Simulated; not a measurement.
# Ge: single points about a listed cell

How do energy, forces, pressure and gap of Ge change under moves of single atoms, random distortions, further strains and shifts, swapped elements, distortions that keep the symmetry? Each case is one self-consistent run.

Computed with an electronic-structure code (DFT PBEsol, scalar-relativistic, plane waves, PAW, unless a step's input says otherwise).

**1. The starting structure**

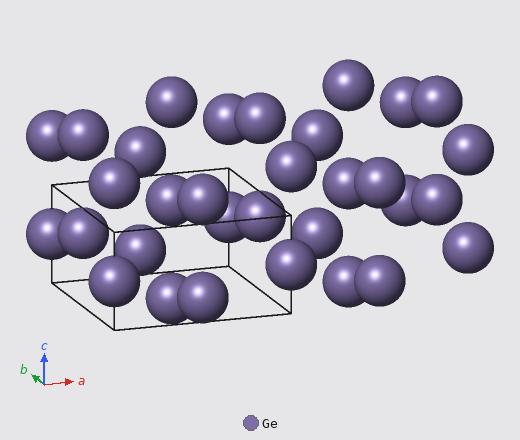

The starting structure, seen slightly off an axis (germanium purple). 2×1×2 cells are drawn. Atoms on the faces are drawn again on the opposite ones. The cell drawn here is the conventional one.

Coordinates:

```cif
data_structure
_symmetry_space_group_name_H-M 'I4_1/amd:1'
_symmetry_Int_Tables_number 141
_cell_length_a 5.1490
_cell_length_b 5.1490
_cell_length_c 2.7948
_cell_angle_alpha 90.000
_cell_angle_beta 90.000
_cell_angle_gamma 90.000
_cell_volume 74.10
loop_
_atom_site_label
_atom_site_type_symbol
_atom_site_symmetry_multiplicity
_atom_site_Wyckoff_symbol
_atom_site_fract_x
_atom_site_fract_y
_atom_site_fract_z
_atom_site_occupancy
Ge1 Ge 4 b 0.00000 0.50000 0.75000 1
```

The structure comes from the Materials Project (structure only).

**2. A random distortion, cell strained**

Against the listed cell: strain xx, yy, zz, yz, xz, xy = +1.2, +4.5, +1.8, +1.5, -1.8, -1.4 %; atoms moved by 0.06 Å root mean square, at most 0.06 Å.

File input.yaml:

```yaml
crystal:
  lattice:
    - [-2.668045889, 2.7494862813, 1.508092764]
    - [2.6181023612, -2.7071446782, 1.3380734629]
    - [2.593437177, 2.6325359661, -1.4300857255]
  atoms:
    - { symbol: Ge, position: [0.2505242123, 0.7592405026, 0.4886113354] }
    - { symbol: Ge, position: [0.4994757877, 0.4907594974, 0.0113886646] }
basis:
  ecutwfc: 420
kpoints:
  mp_grid: { grid: [14, 14, 10] }
hamiltonian:
  xc: pbesol
scf:
  occupations: { method: gaussian, width: 0.1 }
output:
  forces: true
  stress: true
  eigenvalues: true
```

Started as:

```console
dft run input.yaml --threads 1 --pin off --max-ram 1331MiB --backend cpu --events-out ev --progress --plain --runs-dir out
```

Standard output, shortened:

```text
Warning: RAYON_NUM_THREADS=1 ignored (pool sized by the plan → 1); use --threads N
[...]
Pseudopotentials: kind: paw
Pseudopotential: Ge, paw, valence charge 14, recommended cutoff 420 eV (normal), Ge.paw
Functional definition: PBEsol
[...]
Crystal: 2 atoms, lattice volume = 39.887 Å³
Basis set: ecut = 420 eV, 783 PW (Γ), exchange–correlation on 60×54×54 points (8 copies of the dense FFT grid, shifted against one another)
Bands: 18, of which v1, the nominal top of the filled ones, is band 14 counted from 1 (13 counted from 0)
Symmetry: 2 space group operations
Space group: P-1 (ITA 2), of the structure as read, at distance tolerance 3.4e-5 Å
k-points: 984 of 1960
[...]
SCF iter   1: F=—  HF=-8506.570770 eV  |F-HF|=—  |Δ(HF+E_count)|=         —  Δρ=2.03e-3  dr2=1.21e-3  ethr=1.77e-3  ⟨swp⟩=5.0  Hψ=72453  notcnv=0
[...]
SCF iter   6: F=-8506.569688 eV  HF=-8506.569688 eV  |F-HF|=4.66e-9  |Δ(HF+E_count)|=   1.86e-7  Δρ=5.14e-6  dr2=6.19e-9  ethr=3.57e-10  ⟨swp⟩=4.6  Hψ=68264  notcnv=0
[...]
SCF converged after 6 iterations
Free energy (F): -8506.569688 eV
[...]
E sigma→0 (E₀):  -8506.567475 eV
Entropy (-TS):   -0.004426 eV (-2.213 meV/atom)
Fermi energy:    9.926050 eV
[...]
--- Forces (eV/Å), atoms counted from 1 ---
  atom   1  Ge     0.00669747     0.12547123    -0.06561141
  atom   2  Ge    -0.00669747    -0.12547123     0.06561141
[...]
--- Stress (GPa, compression-positive) ---
       -3.290603       1.109391       1.309427
        1.109391      -7.111067      -0.618982
        1.309427      -0.618983      -4.475653
  P = ⅓ Tr σ = -4.9591 GPa (-49.591 kbar)
--- Band table (eV; the first three rows and the last of 984) ---
  k-point 0: bands = ["-14.7170", "-14.6815", "-14.6578", "-14.6504", "-14.5735", "-14.5653", "-14.5595", "-14.5572", "-14.5131", "-14.4562", "-2.7725", "5.5363", "7.4610", "8.1136", "13.2507", "16.3757", "17.6087", "17.6969"]
[...]
```

Wall time 67 s (1 thread of an x86-64 CPU, shared host); peak memory 0.8 GiB.

**3. A change within the space group**

Against the listed cell: strain xx, yy, zz, yz, xz, xy = -4.8, -4.8, +4.2, +0.0, +0.0, +0.0 %.

File input.yaml:

```yaml
crystal:
  lattice:
    - [-2.4506567635, 2.4506567635, 1.455964233]
    - [2.4506567635, -2.4506567635, 1.455964233]
    - [2.4506567635, 2.4506567635, -1.455964233]
  atoms:
    - { symbol: Ge, position: [0.25, 0.75, 0.5] }
    - { symbol: Ge, position: [0.5, 0.5, 0.0] }
basis:
  ecutwfc: 420
kpoints:
  mp_grid: { grid: [16, 16, 16] }
hamiltonian:
  xc: pbesol
scf:
  occupations: { method: gaussian, width: 0.1 }
output:
  forces: true
  stress: true
  eigenvalues: true
```

Started as:

```console
dft run input.yaml --threads 1 --pin off --max-ram 1331MiB --backend cpu --events-out ev --progress --plain --runs-dir out
```

Standard output, shortened:

```text
Warning: RAYON_NUM_THREADS=1 ignored (pool sized by the plan → 1); use --threads N
[...]
[... 3 set-up lines as earlier in the session ...]
[...]
Crystal: 2 atoms, lattice volume = 34.976 Å³
Basis set: ecut = 420 eV, 681 PW (Γ), exchange–correlation on 54×54×54 points (8 copies of the dense FFT grid, shifted against one another)
Bands: 18, of which v1, the nominal top of the filled ones, is band 14 counted from 1 (13 counted from 0)
Symmetry: 16 space group operations
Space group: I41/amd (ITA 141), of the structure as read, at distance tolerance 3.3e-5 Å
k-points: 349 of 4096
[...]
SCF iter   1: F=—  HF=-8506.608218 eV  |F-HF|=—  |Δ(HF+E_count)|=         —  Δρ=2.47e-3  dr2=1.43e-3  ethr=1.77e-3  ⟨swp⟩=5.1  Hψ=25926  notcnv=0
[...]
SCF iter   6: F=-8506.606939 eV  HF=-8506.606939 eV  |F-HF|=1.29e-9  |Δ(HF+E_count)|=   6.93e-9  Δρ=2.35e-6  dr2=1.62e-9  ethr=9.06e-11  ⟨swp⟩=1.8  Hψ=20067  notcnv=0
[...]
SCF converged after 6 iterations
Free energy (F): -8506.606939 eV
[...]
E sigma→0 (E₀):  -8506.605594 eV
Entropy (-TS):   -0.002690 eV (-1.345 meV/atom)
Fermi energy:    11.958617 eV
[...]
--- Forces (eV/Å), atoms counted from 1 ---
  atom   1  Ge     0.00000000    -0.00000000     0.00000000
  atom   2  Ge    -0.00000000     0.00000000     0.00000000
[...]
--- Stress (GPa, compression-positive) ---
        6.965895       0.000000       0.000000
        0.000000       6.965895      -0.000000
        0.000000       0.000000       1.226051
  P = ⅓ Tr σ = 5.0526 GPa (50.526 kbar)
--- Band table (eV; the first three rows and the last of 349) ---
  k-point 0: bands = ["-12.8651", "-12.7713", "-12.7477", "-12.7109", "-12.6485", "-12.6485", "-12.6333", "-12.6333", "-12.5234", "-12.4406", "-1.8830", "9.2403", "9.8786", "9.8786", "15.4720", "18.9772", "19.1629", "20.5630"]
[...]
```

Wall time 20 s (1 thread of an x86-64 CPU, shared host); peak memory 0.47 GiB.

**4. A distortion that keeps the symmetry**

The change: strain xx, yy, zz, yz, xz, xy = +4.8, +4.8, -4.2, +0.0, +0.0, +0.0 %.

input.yaml: that of step 3 with these lines changed.

```diff
@@ -2,5 +2,5 @@
   lattice:
-    - [-2.4506567635, 2.4506567635, 1.455964233]
-    - [2.4506567635, -2.4506567635, 1.455964233]
-    - [2.4506567635, 2.4506567635, -1.455964233]
+    - [-2.6973443684, 2.6973443684, 1.3383300366]
+    - [2.6973443684, -2.6973443684, 1.3383300366]
+    - [2.6973443684, 2.6973443684, -1.3383300366]
   atoms:
```

Started as:

```console
dft run input.yaml --threads 1 --pin off --max-ram 1331MiB --backend cpu --events-out ev --progress --plain --runs-dir out
```

Standard output, shortened:

```text
Warning: RAYON_NUM_THREADS=1 ignored (pool sized by the plan → 1); use --threads N
[...]
[... 3 set-up lines as earlier in the session ...]
[...]
Crystal: 2 atoms, lattice volume = 38.949 Å³
Basis set: ecut = 420 eV, 757 PW (Γ), exchange–correlation on 60×60×60 points (8 copies of the dense FFT grid, shifted against one another)
Bands: 18, of which v1, the nominal top of the filled ones, is band 14 counted from 1 (13 counted from 0)
[... 1 set-up line as earlier in the session ...]
Space group: I41/amd (ITA 141), of the structure as read, at distance tolerance 3.4e-5 Å
k-points: 349 of 4096
[...]
SCF iter   1: F=—  HF=-8506.573726 eV  |F-HF|=—  |Δ(HF+E_count)|=         —  Δρ=1.92e-3  dr2=1.01e-3  ethr=1.77e-3  ⟨swp⟩=5.1  Hψ=25799  notcnv=0
[...]
SCF iter   6: F=-8506.572667 eV  HF=-8506.572667 eV  |F-HF|=1.10e-9  |Δ(HF+E_count)|=   9.21e-9  Δρ=2.29e-6  dr2=7.79e-10  ethr=4.07e-11  ⟨swp⟩=2.2  Hψ=19237  notcnv=0
[...]
SCF converged after 6 iterations
Free energy (F): -8506.572667 eV
[...]
E sigma→0 (E₀):  -8506.570105 eV
Entropy (-TS):   -0.005124 eV (-2.562 meV/atom)
Fermi energy:    10.242351 eV
[...]
--- Forces (eV/Å), atoms counted from 1 ---
  atom   1  Ge     0.00000000     0.00000000     0.00000000
  atom   2  Ge     0.00000000     0.00000000     0.00000000
[...]
--- Stress (GPa, compression-positive) ---
       -6.075190       0.000000       0.000000
        0.000000      -6.075190      -0.000000
        0.000000       0.000000       2.130770
  P = ⅓ Tr σ = -3.3399 GPa (-33.399 kbar)
--- Band table (eV; the first three rows and the last of 349) ---
  k-point 0: bands = ["-14.4059", "-14.3813", "-14.3808", "-14.3218", "-14.2169", "-14.2169", "-14.2144", "-14.2144", "-14.1971", "-14.1441", "-2.6388", "5.0020", "7.7015", "7.7015", "13.2927", "16.6321", "16.6321", "19.5197"]
[...]
```

Run time: 24 s. Hardware: 1 thread of an x86-64 CPU, shared host; peak memory 0.49 GiB.

**5. Changed: mp_grid.grid [13, 13, 13], xc pbe, occupations.method tetrahedron, ecutwfc left out, width left out**

File input.yaml:

```yaml
crystal:
  lattice:
    - [-2.6973443684, 2.6973443684, 1.3383300366]
    - [2.6973443684, -2.6973443684, 1.3383300366]
    - [2.6973443684, 2.6973443684, -1.3383300366]
  atoms:
    - { symbol: Ge, position: [0.25, 0.75, 0.5] }
    - { symbol: Ge, position: [0.5, 0.5, 0.0] }
kpoints:
  mp_grid: { grid: [13, 13, 13] }
hamiltonian:
  xc: pbe
scf:
  occupations: { method: tetrahedron }
output:
  forces: true
  eigenvalues: true
  stress: true
```

Started as:

```console
dft run input.yaml --threads 1 --pin off --max-ram 1331MiB --backend cpu --events-out ev --progress --plain --runs-dir out
```

Standard output, shortened:

```text
Warning: output.forces, output.stress, relax.cell or npt_langevin: where a Kohn–Sham band that disperses or a degenerate level is filled in part under the method tetrahedron, the forces or the stress that this run publishes need not agree with its energy (scf.occupations.method in the [...]
Warning: RAYON_NUM_THREADS=1 ignored (pool sized by the plan → 1); use --threads N
[...]
[... 2 set-up lines as earlier in the session ...]
Functional definition: PBE
[...]
Crystal: 2 atoms, lattice volume = 38.949 Å³
Basis set: ecut = 420 eV, 757 PW (Γ), exchange–correlation on 60×60×60 points (8 copies of the dense FFT grid, shifted against one another)
Bands: 18, of which v1, the nominal top of the filled ones, is band 14 counted from 1 (13 counted from 0)
[... 2 set-up lines as earlier in the session ...]
k-points: 196 of 2197
[...]
SCF iter   6: F=-8589.448249 eV  HF=-8589.448249 eV  |F-HF|=3.14e-9  |Δ(HF+E_count)|=   2.65e-7  Δρ=3.69e-6  dr2=2.57e-9  ethr=3.57e-10  ⟨swp⟩=4.0  Hψ=12597  notcnv=0
[...]
SCF converged after 6 iterations
Stability not checked: this state was not tested for a lower state beside it, because cold or Methfessel-Paxton smearing, or corrected tetrahedra, fill the levels in a way that the test cannot read (fill_not_monotonic; see scf.lower_state_search)
Free energy (F): -8589.448249 eV
[...]
E sigma→0 (E₀):  -8589.448249 eV
Entropy (-TS):   -0.000005 eV (-0.002 meV/atom)
Fermi energy:    10.407684 eV
[...]
--- Forces (eV/Å), atoms counted from 1 ---
  atom   1  Ge    -0.00000000     0.00000000     0.00000000
  atom   2  Ge    -0.00000000     0.00000000     0.00000000
[...]
--- Stress (GPa, compression-positive) ---
       -2.726804       0.000000      -0.000000
        0.000000      -2.726804       0.000000
        0.000000       0.000000       5.519663
  P = ⅓ Tr σ = 0.0220 GPa (0.220 kbar)
--- Band table (eV; the first three rows and the last of 196) ---
  k-point 0: bands = ["-14.2881", "-14.2635", "-14.2630", "-14.2046", "-14.1001", "-14.1001", "-14.0976", "-14.0976", "-14.0805", "-14.0269", "-2.4885", "5.1473", "7.8458", "7.8458", "13.4912", "16.7876", "16.7876", "19.6532"]
[...]
```

It took 15 s on 1 thread of an x86-64 CPU, shared host; peak memory 0.4 GiB.

| run | ending | energy change | pressure (GPa) | gap (eV) | force (eV/Å) | cycles | time |
| --- | --- | --- | --- | --- | --- | --- | --- |
| step 4 | converged | - | -3.3 | 0.00 | 0.00 | 6 | 24 s |
| variant | converged | not comparable | 0.0 | 0.00 | 0.00 | 6 | 15 s |

After a change of functional the difference of the totals has no physical meaning; the pressure goes from -3.3 to 0.0 GPa. The k-point mesh and smearing changed too. Cost: 15 s against 24 s.

**6. One element swapped, cell strained: Ge → C, first probe**

The change: C takes all sites of Ge, and lengths are scaled by 0.780 as a first guess of the size; strain xx, yy, zz, yz, xz, xy = +2.9, +2.9, +1.4, +0.0, +0.0, +0.0 %.

File input.yaml:

```yaml
crystal:
  lattice:
    - [-2.066095966, 2.066095966, 1.1051108099]
    - [2.066095966, -2.066095966, 1.1051108099]
    - [2.066095966, 2.066095966, -1.1051108099]
  atoms:
    - { symbol: C, position: [0.25, 0.75, 0.5] }
    - { symbol: C, position: [0.5, 0.5, 0.0] }
basis:
  ecutwfc: 420
kpoints:
  mp_grid: { grid: [10, 10, 10] }
hamiltonian:
  xc: pbesol
scf:
  occupations: { method: gaussian, width: 0.1 }
output:
  forces: true
  stress: true
  eigenvalues: true
```

Started as:

```console
dft run input.yaml --threads 1 --pin off --max-ram 1331MiB --backend cpu --events-out ev --progress --plain --runs-dir out
```

Standard output, shortened:

```text
Warning: RAYON_NUM_THREADS=1 ignored (pool sized by the plan → 1); use --threads N
[...]
[... 1 set-up line as earlier in the session ...]
Pseudopotential: C, paw, valence charge 4, recommended cutoff 420 eV (normal), C.paw
[... 1 set-up line as earlier in the session ...]
[...]
Crystal: 2 atoms, lattice volume = 18.870 Å³
Basis set: ecut = 420 eV, 351 PW (Γ), exchange–correlation on 48×48×48 points (8 copies of the dense FFT grid, shifted against one another)
Bands: 8, of which v1, the nominal top of the filled ones, is band 4 counted from 1 (3 counted from 0)
[... 1 set-up line as earlier in the session ...]
Space group: I41/amd (ITA 141), of the structure as read, at distance tolerance 2.7e-5 Å
k-points: 102 of 1000
[...]
SCF iter   1: F=—  HF=-485.313702 eV  |F-HF|=—  |Δ(HF+E_count)|=         —  Δρ=6.64e-3  dr2=6.26e-3  ethr=1.77e-3  ⟨swp⟩=4.0  Hψ=4976  notcnv=0
[...]
SCF iter   6: F=-485.310212 eV  HF=-485.310212 eV  |F-HF|=2.84e-13  |Δ(HF+E_count)|=  2.53e-10  Δρ=3.45e-7  dr2=6.34e-12  ethr=2.55e-11  ⟨swp⟩=1.5  Hψ=2377  notcnv=0
[...]
SCF converged after 6 iterations
Free energy (F): -485.310212 eV
[...]
E sigma→0 (E₀):  -485.309557 eV
Entropy (-TS):   -0.001309 eV (-0.655 meV/atom)
Fermi energy:    6.301004 eV
[...]
--- Forces (eV/Å), atoms counted from 1 ---
  atom   1  C      0.00000000     0.00000000     0.00000000
  atom   2  C     -0.00000000    -0.00000000    -0.00000000
[...]
--- Stress (GPa, compression-positive) ---
      -59.780023       0.000000       0.000000
        0.000000     -59.780023      -0.000000
        0.000000      -0.000000     -47.635922
  P = ⅓ Tr σ = -55.7320 GPa (-557.320 kbar)
--- Band table (eV; the first three rows and the last of 102) ---
  k-point 0: bands = ["-9.2938", "2.0441", "3.4117", "3.4117", "12.2074", "12.2074", "12.6249", "12.6593"]
[...]
```

Wall time 3.8 s (1 thread of an x86-64 CPU, shared host); peak memory 0.29 GiB.

**7. One element swapped, cell strained: Ge → C**

input.yaml: that of step 6 with these lines changed.

```diff
@@ -11,3 +11,3 @@
 kpoints:
-  mp_grid: { grid: [10, 10, 10] }
+  mp_grid: { grid: [22, 22, 22] }
 hamiltonian:
```

Started as:

```console
dft run input.yaml --threads 1 --pin off --max-ram 1331MiB --backend cpu --events-out ev --progress --plain --runs-dir out
```

Standard output, shortened:

```text
Warning: RAYON_NUM_THREADS=1 ignored (pool sized by the plan → 1); use --threads N
[...]
[... 3 set-up lines as earlier in the session ...]
[...]
Crystal: 2 atoms, lattice volume = 18.870 Å³
Basis set: ecut = 420 eV, 351 PW (Γ), exchange–correlation on 48×48×48 points (8 copies of the dense FFT grid, shifted against one another)
Bands: 8, of which v1, the nominal top of the filled ones, is band 4 counted from 1 (3 counted from 0)
[... 2 set-up lines as earlier in the session ...]
k-points: 834 of 10648
[...]
SCF iter   1: F=—  HF=-485.297940 eV  |F-HF|=—  |Δ(HF+E_count)|=         —  Δρ=6.74e-3  dr2=6.61e-3  ethr=1.77e-3  ⟨swp⟩=4.0  Hψ=40782  notcnv=0
[...]
SCF iter   6: F=-485.294417 eV  HF=-485.294417 eV  |F-HF|=1.14e-12  |Δ(HF+E_count)|=  3.18e-10  Δρ=2.21e-7  dr2=3.93e-12  ethr=1.34e-11  ⟨swp⟩=1.4  Hψ=18081  notcnv=0
[...]
SCF converged after 6 iterations
Free energy (F): -485.294417 eV
[...]
E sigma→0 (E₀):  -485.292756 eV
Entropy (-TS):   -0.003323 eV (-1.661 meV/atom)
Fermi energy:    6.209858 eV
[...]
--- Forces (eV/Å), atoms counted from 1 ---
  atom   1  C      0.00000000     0.00000000     0.00000000
  atom   2  C     -0.00000000     0.00000000    -0.00000000
[...]
--- Stress (GPa, compression-positive) ---
      -60.684146       0.000000      -0.000000
        0.000000     -60.684146      -0.000000
        0.000000      -0.000000     -46.011005
  P = ⅓ Tr σ = -55.7931 GPa (-557.931 kbar)
--- Band table (eV; the first three rows and the last of 834) ---
  k-point 0: bands = ["-9.2958", "2.0399", "3.4104", "3.4104", "12.2052", "12.2052", "12.6192", "12.6536"]
[...]
```

Wall time 18 s (1 thread of an x86-64 CPU, shared host); peak memory 0.43 GiB.

**8. One atom moved**

Against the listed cell: atom 1 (Ge) moved by 0.09 Å.

File input.yaml:

```yaml
crystal:
  lattice:
    - [-2.574489719, 2.574489719, 1.3974126432]
    - [2.574489719, -2.574489719, 1.3974126432]
    - [2.574489719, 2.574489719, -1.3974126432]
  atoms:
    - { symbol: Ge, position: [0.267479192, 0.75, 0.517479192] }
    - { symbol: Ge, position: [0.5, 0.5, 0.0] }
basis:
  ecutwfc: 420
kpoints:
  mp_grid: { grid: [14, 14, 14] }
hamiltonian:
  xc: pbesol
scf:
  occupations: { method: gaussian, width: 0.1 }
output:
  forces: true
  stress: true
  eigenvalues: true
```

Started as:

```console
dft run input.yaml --threads 1 --pin off --max-ram 1331MiB --backend cpu --events-out ev --progress --plain --runs-dir out
```

Standard output, shortened:

```text
Warning: RAYON_NUM_THREADS=1 ignored (pool sized by the plan → 1); use --threads N
[...]
[... 3 set-up lines as earlier in the session ...]
[...]
Crystal: 2 atoms, lattice volume = 37.048 Å³
Basis set: ecut = 420 eV, 733 PW (Γ), exchange–correlation on 54×54×54 points (8 copies of the dense FFT grid, shifted against one another)
Bands: 18, of which v1, the nominal top of the filled ones, is band 14 counted from 1 (13 counted from 0)
Symmetry: 4 space group operations
Space group: C2/m (ITA 12), of the structure as read, at distance tolerance 3.3e-5 Å
k-points: 744 of 2744
[...]
SCF iter   1: F=—  HF=-8506.644821 eV  |F-HF|=—  |Δ(HF+E_count)|=         —  Δρ=2.29e-3  dr2=1.31e-3  ethr=1.77e-3  ⟨swp⟩=5.1  Hψ=54786  notcnv=0
[...]
SCF iter   6: F=-8506.643610 eV  HF=-8506.643610 eV  |F-HF|=1.17e-9  |Δ(HF+E_count)|=   5.19e-9  Δρ=2.66e-6  dr2=2.53e-9  ethr=1.51e-10  ⟨swp⟩=3.2  Hψ=42775  notcnv=0
[...]
SCF converged after 6 iterations
Free energy (F): -8506.643610 eV
[...]
E sigma→0 (E₀):  -8506.641279 eV
Entropy (-TS):   -0.004662 eV (-2.331 meV/atom)
Fermi energy:    11.021649 eV
[...]
--- Forces (eV/Å), atoms counted from 1 ---
  atom   1  Ge     0.00000000    -0.33375648     0.03941770
  atom   2  Ge     0.00000000     0.33375648    -0.03941770
[...]
--- Stress (GPa, compression-positive) ---
       -1.596315       0.000000       0.000000
        0.000000      -0.252011      -0.548122
        0.000000      -0.548122       0.491986
  P = ⅓ Tr σ = -0.4521 GPa (-4.521 kbar)
--- Band table (eV; the first three rows and the last of 744) ---
  k-point 0: bands = ["-13.6822", "-13.6364", "-13.6057", "-13.6032", "-13.4969", "-13.4952", "-13.4910", "-13.4903", "-13.4281", "-13.3595", "-2.2817", "6.9833", "8.6949", "8.7191", "14.2227", "18.6525", "18.6778", "19.1815"]
[...]
```

It took 49 s on 1 thread of an x86-64 CPU, shared host; peak memory 0.66 GiB.

(Continued in part 2 of 2.)
